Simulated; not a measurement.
# Carriers in SnO2, part 3 of 4

Wanted: the gap, valleys, effective masses and constant-relaxation-time transport of SnO2.

DFT PBEsol, scalar-relativistic, plane waves, PAW; PAW set soft_1.

So far, gap on the ground-state mesh (eV): step 2 (a first look on a coarse mesh) 2.08; step 3 (relaxing cell and atoms, k-mesh 9×9×2, smearing width 0.02 eV) 2.61. The relaxed cell has a = 3.191, c = 12.401 Å (conventional setting).

## Step 5: Tight relaxation

The runs that follow take small differences, which need a base closer to rest than an ordinary relaxation gives.

File input.yaml:

```yaml
crystal:
  lattice:
    - [3.1914010177, 0.0, 0.0]
    - [-1.5957005089, 2.763834355, 0.0]
    - [0.0, 0.0, 12.4014007039]
  atoms:
    - { symbol: Sn, position: [0.0, 0.0, 0.5] }
    - { symbol: Sn, position: [0.0, 0.0, 0.0] }
    - { symbol: O, position: [0.6666666667, 0.3333333333, 0.4189321298] }
    - { symbol: O, position: [0.6666666667, 0.3333333333, 0.0810678702] }
    - { symbol: O, position: [0.3333333333, 0.6666666667, 0.5810678702] }
    - { symbol: O, position: [0.3333333333, 0.6666666667, 0.9189321298] }
kpoints:
  mp_grid: { grid: [9, 9, 2] }
hamiltonian:
  xc: pbesol
  pseudopotentials: { kind: paw, paw: { folder: soft_1 }, xc_functional: pbe }
scf:
  occupations: { method: fixed }
output:
  forces: true
  stress: true
  eigenvalues: true
  write_density: true
  write_potential: true
  elf: true
  volumetric_format: npy
basis:
  ecutwfc: 600.0
relax:
  adjacent_minimum: "off"
  f_tol: 0.001
  max_steps: 60
  cell: { stress_tol: 0.01 }
```

On the command line:

```console
dft run input.yaml --threads 4 --pin off --max-ram 16384MiB --backend cpu --events-out ev --progress --plain --runs-dir out
```

Numbers of over 12 decimals in the logs are rounded to 6 here.

What it wrote:

```text
[...]
Crystal: 6 atoms, lattice volume = 109.387 Å³
Basis set: ecut = 600 eV, 3661 PW (Γ), exchange–correlation on 54×54×200 points (8 copies of the dense FFT grid, shifted against one another)
Bands: 32, of which v1, the nominal top of the filled ones, is band 26 counted from 1 (25 counted from 0)
Symmetry: 24 space group operations
[...]
k-points: 24 of 162
[...]
SCF iter   1: F=—  HF=-14142.849872 eV  |F-HF|=—  |Δ(HF+E_count)|=         —  Δρ=5.19e-2  dr2=2.51e0  ethr=3.10e-3  ⟨swp⟩=4.1  Hψ=3136  notcnv=0  defer=95
[...]
SCF iter   8: F=-14142.171002 eV  HF=-14142.171002 eV  |F-HF|=3.90e-8  |Δ(HF+E_count)|=   3.56e-6  Δρ=4.92e-6  dr2=2.44e-8  ethr=1.92e-10  ⟨swp⟩=20.6  Hψ=7943  notcnv=0
SCF 1 converged in 8 iterations: F = -14142.171002 eV  dr2 = 2.44e-8
[...]
relax step   1: F+E_penalty+E_count = -14142.17100180 eV  Δ(F+E_penalty+E_count) = +0.000e0 eV  max|allowed force component| = 2.406e-4 eV/Å  Δτ_max = 0.0000 Å  P = +0.008 GPa  Ω = 109.387 Å³  (8 SCF iters, dr2 threshold 1.00e-7 eV, accepted)
Crystal: 6 atoms, lattice volume = 109.423 Å³
[...]
SCF iter   5: F=-14142.171002 eV  HF=-14142.171002 eV  |F-HF|=4.57e-10  |Δ(HF+E_count)|=   4.97e-9  Δρ=4.38e-7  dr2=1.98e-10  ethr=1.00e-12  ⟨swp⟩=10.4  Hψ=6186  notcnv=0
SCF 2 converged in 5 iterations: F = -14142.171002 eV  dr2 = 1.98e-10
[...]
relax step   2: F+E_penalty+E_count = -14142.17100151 eV  Δ(F+E_penalty+E_count) = +2.871e-7 eV  max|allowed force component| = 9.731e-5 eV/Å  Δτ_max = 0.0003 Å  P = +0.003 GPa  Ω = 109.423 Å³  energy of the carried Pulay correction = -2.392e-6 eV  (5 SCF iters, dr2 threshold 3.21e-10 eV, accepted)
Crystal: 6 atoms, lattice volume = 110.876 Å³
Basis set: ecut = 600 eV, 3699 PW (Γ), exchange–correlation on 54×54×200 points (8 copies of the dense FFT grid, shifted against one another)
[...]
SCF iter   8: F=-14142.170913 eV  HF=-14142.170913 eV  |F-HF|=5.46e-11  |Δ(HF+E_count)|=   1.69e-9  Δρ=1.77e-7  dr2=3.71e-11  ethr=1.00e-12  ⟨swp⟩=15.9  Hψ=6124  notcnv=0
SCF 3 converged in 8 iterations: F = -14142.170913 eV  dr2 = 3.71e-11
relax step   3: F+E_penalty+E_count = -14142.17091309 eV  Δ(F+E_penalty+E_count) = +8.842e-5 eV  max|allowed force component| = 2.625e-3 eV/Å  Δτ_max = 0.0127 Å  P = -0.097 GPa  Ω = 110.876 Å³  energy of the carried Pulay correction = -9.592e-5 eV  (8 SCF iters, dr2 threshold 2.88e-10 eV, accepted)
[...]
relax step   4: F+E_penalty+E_count = -14142.17097047 eV  Δ(F+E_penalty+E_count) = -5.738e-5 eV  max|allowed force component| = 3.040e-3 eV/Å  Δτ_max = 0.0041 Å  P = -0.049 GPa  Ω = 110.404 Å³  energy of the carried Pulay correction = -6.550e-5 eV  (5 SCF iters, dr2 threshold 4.82e-8 eV, accepted)
[...]
relax step   5: F+E_penalty+E_count = -14142.17097555 eV  Δ(F+E_penalty+E_count) = -5.080e-6 eV  max|allowed force component| = 1.434e-3 eV/Å  Δτ_max = 0.0007 Å  P = -0.022 GPa  Ω = 110.460 Å³  energy of the carried Pulay correction = -6.882e-5 eV  (4 SCF iters, dr2 threshold 1.10e-8 eV, accepted)
[...]
relax step   6: F+E_penalty+E_count = -14142.17096552 eV  Δ(F+E_penalty+E_count) = +1.003e-5 eV  max|allowed force component| = 6.740e-5 eV/Å  Δτ_max = 0.0024 Å  P = +0.001 GPa  Ω = 110.715 Å³  energy of the carried Pulay correction = -8.490e-5 eV  (6 SCF iters, dr2 threshold 2.26e-9 eV, accepted)
[...]
relax step   7: F+E_penalty+E_count = -14142.17094884 eV  Δ(F+E_penalty+E_count) = +1.669e-5 eV  max|allowed force component| = 4.754e-4 eV/Å  Δτ_max = 0.0026 Å  P = +0.005 GPa  Ω = 111.004 Å³  energy of the carried Pulay correction = -1.032e-4 eV  (8 SCF iters, accepted)
Basis set: ecut = 600 eV, 3747 PW (Γ), exchange–correlation on 54×54×216 points (8 copies of the dense FFT grid, shifted against one another)
[...]
SCF iter   8: F=-14142.171060 eV  HF=-14142.171060 eV  |F-HF|=3.64e-12  |Δ(HF+E_count)|=  1.09e-11  Δρ=2.16e-8  dr2=5.02e-13  ethr=1.00e-12  ⟨swp⟩=6.5  Hψ=3303  notcnv=0
SCF 8 converged in 8 iterations: F = -14142.171060 eV  dr2 = 5.02e-13
relax step   8: F+E_penalty+E_count = -14142.17105992 eV  Δ(F+E_penalty+E_count) = -1.111e-4 eV  max|allowed force component| = 4.385e-4 eV/Å  Δτ_max = 0.0000 Å  P = +0.005 GPa  Ω = 111.004 Å³  stress off target by 6.12e-3 GPa  SCF on the basis re-selected at this cell (its energy is not comparable with the rows above)  (8 SCF iters)
[...]
SCF converged after 8 iterations
Free energy (F): -14142.171060 eV
[...]
Internal energy: -14142.171060 eV  (E = F + TS)
E sigma→0 (E₀):  -14142.171060 eV
Fermi energy:    2.756276 eV
[...]
--- Forces (eV/Å), atoms counted from 1 ---
  atom   1  Sn     0.00000000    -0.00000000     0.00000000
  atom   2  Sn     0.00000000     0.00000000     0.00000000
  atom   3  O     -0.00000000    -0.00000000    -0.00043847
  atom   4  O     -0.00000000    -0.00000000     0.00043847
  atom   5  O      0.00000000     0.00000000     0.00043847
  atom   6  O     -0.00000000     0.00000000    -0.00043847
  max |Σ_I F_I| component: 3.70e-17 eV/Å
--- Stress (GPa, compression-positive) ---
        0.006119       0.000000       0.000000
        0.000000       0.006119      -0.000000
        0.000000      -0.000000       0.003839
  P = ⅓ Tr σ = 0.0054 GPa (0.054 kbar)
--- Band table (eV; the first three rows and the last of 24) ---
  k-point 0: bands = [... 22 lower, 2.0340, 2.0360, 2.0360, 2.2012, 5.3864, 5.6748, 8.4865, 8.6453, ... 2 higher]
  k-point 1: bands = [... 22 lower, 2.0350, 2.0350, 2.1155, 2.1155, 5.5293, 5.5293, 8.5692, 8.5692, ... 2 higher]
  k-point 2: bands = [... 22 lower, 2.1616, 2.1638, 2.3505, 2.4603, 6.0080, 6.2481, 8.9068, 9.1131, ... 2 higher]
  k-point 23: bands = [... 22 lower, 2.5631, 2.5631, 2.6025, 2.6025, 9.2578, 9.2578, 12.7042, 12.7042, ... 2 higher]
--- Relaxed structure (7 steps of the walk, 7 accepted, 1 SCFs on fresh bases) ---
[...]
cell:  # Å, volume = 111.0044 Å³
    - [3.191419, 2.886769012293353e-11, 0]
    - [-1.595709, 2.763850, 0]
    - [0, 0, 12.584672]
  atoms:
    - { symbol: Sn, position: [0, 0, 0.5] }
    - { symbol: Sn, position: [0, 0, 0] }
    - { symbol: O, position: [0.666667, 0.333333, 0.420114] }
    - { symbol: O, position: [0.666667, 0.333333, 0.079886] }
    - { symbol: O, position: [0.333333, 0.666667, 0.579886] }
    - { symbol: O, position: [0.333333, 0.666667, 0.920114] }
```

It took 20 s on 4 threads of Arm Neoverse V1, shared host; peak memory 0.55 GiB.

Relaxation path:

| step | energy less that of the first step (eV) | largest force component (eV/Å) | pressure (GPa) | volume (Å³) |
| --- | --- | --- | --- | --- |
| 1 | 0.0000 | 0.0002 | 0.01 | 109.39 |
| 2 | 0.0000 | 0.0001 | 0.00 | 109.42 |
| 3 | 0.0001 | 0.0026 | -0.10 | 110.88 |
| 4 | 0.0000 | 0.0030 | -0.05 | 110.40 |
| 5 | 0.0000 | 0.0014 | -0.02 | 110.46 |
| 6 | 0.0000 | 0.0001 | 0.00 | 110.72 |
| 7 | 0.0001 | 0.0005 | 0.01 | 111.00 |
| 8* | -0.0001 | 0.0004 | 0.01 | 111.00 |

Relaxation steps marked * repeat the geometry before them on a plane-wave basis chosen anew for their cell, so energy and pressure can jump there.

Forces are held to the 24 operations that the run works with; a distortion that breaks them can't arise in this run.

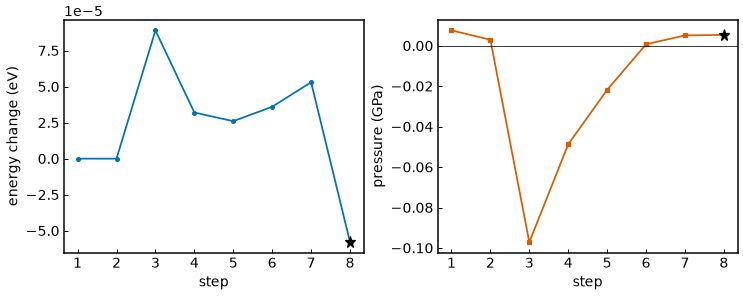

Energy and pressure along the relaxation. Stars mark steps on a basis chosen anew.

| conventional cell, symmetrised | before | after | change |
| --- | --- | --- | --- |
| a (Å) | 3.191 | 3.191 | +0.0 % |
| b (Å) | 3.191 | 3.191 | +0.0 % |
| c (Å) | 12.401 | 12.585 | +1.5 % |
| volume (Å³/atom) | 18.23 | 18.50 | +1.5 % |

The atoms that moved most (Å, as changes of fractional coordinates times the final cell):

| atom | dx | dy | dz | length |
| --- | --- | --- | --- | --- |
| O3 | 0.000 | 0.000 | 0.015 | 0.015 |
| O5 | 0.000 | 0.000 | -0.015 | 0.015 |
| O6 | 0.000 | 0.000 | 0.015 | 0.015 |
| O4 | 0.000 | 0.000 | -0.015 | 0.015 |

Final coordinates:

```xyz
6
Lattice="3.1914 0.0000 0.0000 -1.5957 2.7638 0.0000 0.0000 0.0000 12.5847" Properties=species:S:1:pos:R:3 pbc="T T T"
Sn    0.0000    0.0000    6.2923
Sn    0.0000    0.0000    0.0000
O     1.5957    0.9213    5.2870
O     1.5957    0.9213    1.0053
O     0.0000    1.8426    7.2977
O     0.0000    1.8426   11.5793
```

This step gave:

| Item | Value |
| --- | --- |
| free energy | -14142.1711 eV |
| pressure | 0.005359 GPa |
| volume per atom | 18.50 Å³/atom |
| gap on the ground-state mesh | 2.630 eV |
| direct gap on the ground-state mesh | 3.185 eV |

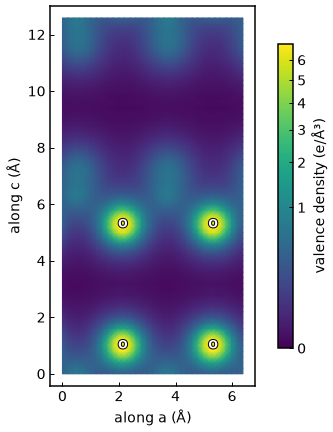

Valence density in the ac plane at fractional y = 0.333, with atoms of O within 0.2 Å of it. It is the smooth field of the valence electrons, not physical close to the nuclei. The colour scale is stretched toward low values.

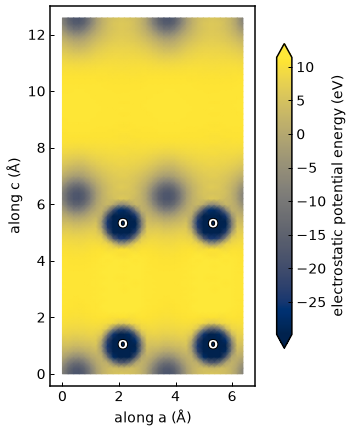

Electrostatic potential energy in the ac plane at fractional y = 0.333, with atoms of O within 0.2 Å of it. With pseudopotentials it is smooth inside the atoms' cores, unlike the true potential.

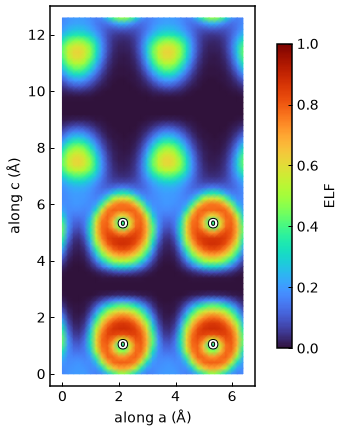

ELF in the ac plane at fractional y = 0.333, with atoms of O within 0.2 Å of it. It is the smooth field of the valence electrons, not physical close to the nuclei.

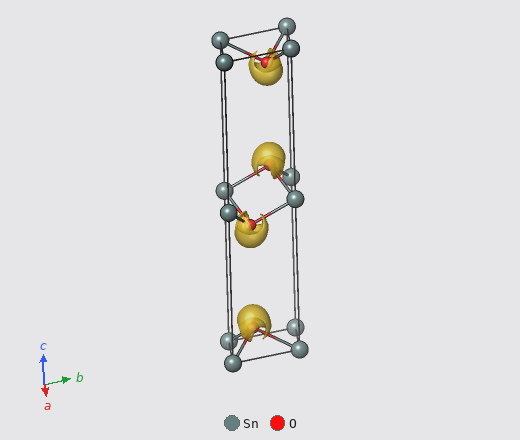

Surface of ELF = 0.8. Bonds to atoms that aren't drawn are left out.

## Step 6: Band mesh and path

A mesh of 18×18×4 points at fixed density shows where the extrema lie and feeds the interpolation.

File input.yaml:

```yaml
crystal:
  lattice:
    - [3.1914188699, 0.0, 0.0]
    - [-1.595709435, 2.7638498155, 0.0]
    - [0.0, 0.0, 12.5846724501]
  atoms:
    - { symbol: Sn, position: [0.0, 0.0, 0.5] }
    - { symbol: Sn, position: [0.0, 0.0, 0.0] }
    - { symbol: O, position: [0.6666666667, 0.3333333333, 0.4201144334] }
    - { symbol: O, position: [0.6666666667, 0.3333333333, 0.0798855666] }
    - { symbol: O, position: [0.3333333333, 0.6666666667, 0.5798855666] }
    - { symbol: O, position: [0.3333333333, 0.6666666667, 0.9201144334] }
kpoints:
  mp_grid: { grid: [9, 9, 2] }
  band_path:
    path:
      - [[0.0, 0.0, 0.0], [0.5, 0.0, 0.0], [0.33333333, 0.33333333, 0.0], [0.0, 0.0, 0.0], [0.0, 0.0, 0.5], [0.5, 0.0, 0.5], [0.33333333, 0.33333333, 0.5], [0.0, 0.0, 0.5]]
      - [[0.5, 0.0, 0.5], [0.5, 0.0, 0.0]]
      - [[0.33333333, 0.33333333, 0.5], [0.33333333, 0.33333333, 0.0]]
    npoints: 8
hamiltonian:
  xc: pbesol
  pseudopotentials: { kind: paw, paw: { folder: soft_1 }, xc_functional: pbe }
scf:
  occupations: { method: gaussian, width: 0.01 }
  n_extra_bands: 12
output:
  eigenvalues: true
  boltztrap: { nscf_kmesh: [18, 18, 4] }
basis:
  ecutwfc: 600.0
checkpoint:
  read: start.run
  write: ck
  compress: false
  write_wavefunctions: false
  write_every: 100000
```

What it wrote:

```text
Warning: checkpoint.read: basis.xc_grid differs: saved 2, current 1 (points along each axis for each point of the dense box; where the key is left out runs that use forces, runs that use the stress, dielectric runs by a finite field, finite-displacement phonons, runs of phonons.displacement_patterns under a GGA or a meta-GGA, phonons by method: dfpt, dielectric runs by the response, runs on support functions, runs on [...]
[...]
Crystal: 6 atoms, lattice volume = 111.004 Å³
Basis set: ecut = 600 eV, 3747 PW (Γ)
Bands: 38, of which v1, the nominal top of the filled ones, is band 26 counted from 1 (25 counted from 0)
Symmetry: 24 space group operations
[...]
k-points: 24 of 162
[...]
SCF iter   1: F=—  HF=-14142.171176 eV  |F-HF|=—  |Δ(HF+E_count)|=         —  Δρ=1.12e-6  dr2=8.79e-10  ethr=1.23e-7  ⟨swp⟩=4.7  Hψ=7973  notcnv=0
eigensolver tolerance schedule: the retry pair's looser diagonalisation over-reported the residual by 72720.54 of it (diagonalisation noise at an unbounded share of the residual, at the tolerance the schedule requests for it); recorded, not acted on — ethr = c·dr2/N_el stays at c = 1.0e-1
[...]
SCF iter   2: F=-14142.171176 eV  HF=-14142.171176 eV  |F-HF|=2.09e-9  |Δ(HF+E_count)|=   6.94e-7  Δρ=5.78e-7  dr2=8.05e-10  ethr=1.69e-12  ⟨swp⟩=8.1  Hψ=4171  notcnv=0
SCF 1 converged in 2 iterations: F = -14142.171176 eV  dr2 = 8.05e-10
[...]
NSCF: frozen V_eff on 75 k-points
[...]
SCF converged after 2 iterations
Free energy (F): -14142.171176 eV
[...]
Internal energy: -14142.171176 eV  (E = F + TS)
E sigma→0 (E₀):  -14142.171176 eV
Fermi energy:    4.071412 eV
[...]
--- Band table (eV; the first three rows and the last of 24) ---
  k-point 0: bands = [... 22 lower, 2.0340, 2.0360, 2.0360, 2.2012, 5.3865, 5.6748, 8.4865, 8.6453, ... 8 higher]
  k-point 1: bands = [... 22 lower, 2.0350, 2.0350, 2.1156, 2.1156, 5.5293, 5.5293, 8.5692, 8.5692, ... 8 higher]
  k-point 2: bands = [... 22 lower, 2.1616, 2.1639, 2.3505, 2.4603, 6.0081, 6.2481, 8.9069, 9.1132, ... 8 higher]
  k-point 23: bands = [... 22 lower, 2.5631, 2.5631, 2.6025, 2.6025, 9.2578, 9.2578, 12.7042, 12.7042, ... 8 higher]
```

The job ended after 12 s (4 threads; peak memory 0.64 GiB).

Numbers from this step:

```yaml
free_energy: -14142.1712 eV
```

Electronic bands along the path, in eV, zero at the Fermi level of the run; v1 is the highest filled band, c1 the lowest empty one:

| point | v4 | v3 | v2 | v1 | c1 | c2 | c3 | c4 |
| --- | --- | --- | --- | --- | --- | --- | --- | --- |
| Γ | -2.04 | -2.04 | -2.04 | -1.87 | 1.31 | 1.60 | 4.42 | 4.57 |
| M | -1.70 | -1.69 | -1.50 | -1.43 | 4.26 | 4.30 | 6.06 | 6.29 |
| K | -1.51 | -1.51 | -1.46 | -1.46 | 5.18 | 5.19 | 8.49 | 8.82 |
| Γ | -2.04 | -2.04 | -2.04 | -1.87 | 1.31 | 1.60 | 4.42 | 4.57 |
| A | -2.04 | -2.04 | -1.96 | -1.96 | 1.46 | 1.46 | 4.50 | 4.50 |
| L | -1.70 | -1.70 | -1.46 | -1.46 | 4.28 | 4.28 | 6.17 | 6.17 |
| H | -1.51 | -1.51 | -1.47 | -1.47 | 5.19 | 5.19 | 8.63 | 8.63 |
| A | -2.04 | -2.04 | -1.96 | -1.96 | 1.46 | 1.46 | 4.50 | 4.50 |
| jump to L | -1.70 | -1.70 | -1.46 | -1.46 | 4.28 | 4.28 | 6.17 | 6.17 |
| M | -1.70 | -1.69 | -1.50 | -1.43 | 4.26 | 4.30 | 6.06 | 6.29 |
| jump to H | -1.51 | -1.51 | -1.47 | -1.47 | 5.19 | 5.19 | 8.63 | 8.63 |
| K | -1.51 | -1.51 | -1.46 | -1.46 | 5.18 | 5.19 | 8.49 | 8.82 |

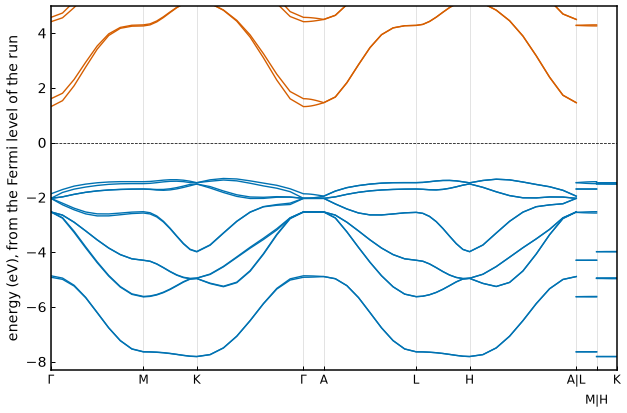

Electronic bands along the path; lines of filled and empty bands in two colours.

On this path the gap is indirect, 2.62 eV, with the valence top between K and Γ and the conduction bottom at Γ. The least direct gap is 3.19 eV.

## Step 7: Locating the extrema

An extremum need not lie on a mesh point. Small steps around each candidate give slope and curvature, and a Newton step moves towards the true extremum.

input.yaml, the sections that differ from step 6:

```yaml
kpoints:
  mp_grid: { grid: [9, 9, 2] }
output:
  eigenvalues: true
  eigenstates:
    kpoints:
      - [0.222222222, 0.277777778, 0.0]
      - [0.253921685, 0.261928046, 0.0]
      - [0.222222222, 0.305230318, 0.0]
      - [0.222222222, 0.277777778, 0.125]
      - [0.244637127, 0.285982203, 0.0]
      - [0.244637127, 0.247158448, 0.0]
      - [0.244637127, 0.266570325, 0.088388348]
      - [0.244637127, 0.266570325, -0.088388348]
      - [0.222222222, 0.297189655, 0.088388348]
      - [0.222222222, 0.297189655, -0.088388348]
      - [0.190522759, 0.293627509, 0.0]
      - [0.222222222, 0.250325238, 0.0]
      - [0.222222222, 0.277777778, -0.125]
      - [0.199807317, 0.269573353, 0.0]
      - [0.199807317, 0.308397108, 0.0]
      - [0.199807317, 0.28898523, -0.088388348]
      - [0.199807317, 0.28898523, 0.088388348]
      - [0.222222222, 0.2583659, -0.088388348]
      - [0.222222222, 0.2583659, 0.088388348]
# crystal, hamiltonian, scf, basis, checkpoint: as in step 6
```

What it wrote:

```text
[...]
Crystal: 6 atoms, lattice volume = 111.004 Å³
Basis set: ecut = 600 eV, 3747 PW (Γ)
Bands: 38, of which v1, the nominal top of the filled ones, is band 26 counted from 1 (25 counted from 0)
Symmetry: 24 space group operations
[...]
k-points: 24 of 162
[...]
SCF iter   2: F=-14142.171176 eV  HF=-14142.171176 eV  |F-HF|=2.09e-9  |Δ(HF+E_count)|=   6.94e-7  Δρ=5.78e-7  dr2=8.05e-10  ethr=1.69e-12  ⟨swp⟩=8.1  Hψ=4171  notcnv=0
SCF 1 converged in 2 iterations: F = -14142.171176 eV  dr2 = 8.05e-10
[...]
SCF converged after 2 iterations
Free energy (F): -14142.171176 eV
[...]
Internal energy: -14142.171176 eV  (E = F + TS)
E sigma→0 (E₀):  -14142.171176 eV
Fermi energy:    4.071412 eV
[...]
--- Band table (eV; the first three rows and the last of 24) ---
  k-point 0: bands = [... 22 lower, 2.0340, 2.0360, 2.0360, 2.2012, 5.3865, 5.6748, 8.4865, 8.6453, ... 8 higher]
  k-point 1: bands = [... 22 lower, 2.0350, 2.0350, 2.1156, 2.1156, 5.5293, 5.5293, 8.5692, 8.5692, ... 8 higher]
  k-point 2: bands = [... 22 lower, 2.1616, 2.1639, 2.3505, 2.4603, 6.0081, 6.2481, 8.9069, 9.1132, ... 8 higher]
  k-point 23: bands = [... 22 lower, 2.5631, 2.5631, 2.6025, 2.6025, 9.2578, 9.2578, 12.7042, 12.7042, ... 8 higher]
```

Run time: 3.2 s. Hardware: 4 threads; peak memory 0.52 GiB.

## Step 8: Locating the extrema

input.yaml, the sections that differ from step 7:

```yaml
output:
  eigenvalues: true
  eigenstates:
    kpoints:
      - [0.244288831, 0.234087734, 0.0]
      - [0.254855318, 0.22880449, 0.0]
      - [0.244288831, 0.24323858, 0.0]
      - [0.244288831, 0.234087734, 0.041666667]
      - [0.251760466, 0.236822542, 0.0]
      - [0.251760466, 0.22388129, 0.0]
      - [0.251760466, 0.230351916, 0.029462783]
      - [0.251760466, 0.230351916, -0.029462783]
      - [0.244288831, 0.24055836, 0.029462783]
      - [0.244288831, 0.24055836, -0.029462783]
      - [0.233722343, 0.239370978, 0.0]
      - [0.244288831, 0.224936887, 0.0]
      - [0.244288831, 0.234087734, -0.041666667]
      - [0.236817196, 0.231352925, 0.0]
      - [0.236817196, 0.244294177, 0.0]
      - [0.236817196, 0.237823551, -0.029462783]
      - [0.236817196, 0.237823551, 0.029462783]
      - [0.244288831, 0.227617108, -0.029462783]
      - [0.244288831, 0.227617108, 0.029462783]
# crystal, kpoints, hamiltonian, scf, basis, checkpoint: as in step 7
```

What it wrote:

```text
[...]
Crystal: 6 atoms, lattice volume = 111.004 Å³
Basis set: ecut = 600 eV, 3747 PW (Γ)
Bands: 38, of which v1, the nominal top of the filled ones, is band 26 counted from 1 (25 counted from 0)
Symmetry: 24 space group operations
[...]
k-points: 24 of 162
[...]
--- Band table (eV; the first three rows and the last of 24) ---
  k-point 0: bands = [... 22 lower, 2.0340, 2.0360, 2.0360, 2.2012, 5.3865, 5.6748, 8.4865, 8.6453, ... 8 higher]
  k-point 1: bands = [... 22 lower, 2.0350, 2.0350, 2.1156, 2.1156, 5.5293, 5.5293, 8.5692, 8.5692, ... 8 higher]
  k-point 2: bands = [... 22 lower, 2.1616, 2.1639, 2.3505, 2.4603, 6.0081, 6.2481, 8.9069, 9.1132, ... 8 higher]
  k-point 23: bands = [... 22 lower, 2.5631, 2.5631, 2.6025, 2.6025, 9.2578, 9.2578, 12.7042, 12.7042, ... 8 higher]
[key lines of the parts left out:]
SCF converged after 2 iterations
Free energy (F): -14142.171176 eV
Fermi energy:    4.071412 eV
```

Run time: 3.2 s. Hardware: 4 threads; peak memory 0.52 GiB; 12 s of CPU time.

(Part 3 of 4 ends here.)

[Launcher and loader lines and one remark on files are left out of these logs.]

[Logs are printed without paths, hosts, clocks, repeated set-up lines and the standing remarks that a program may print on its own settings, such as how far it seeks lower states.]

[Hosts, paths, dates, database ids (printed as entryN), source tags and the programs' standing remarks are cut or masked in the printed files.]
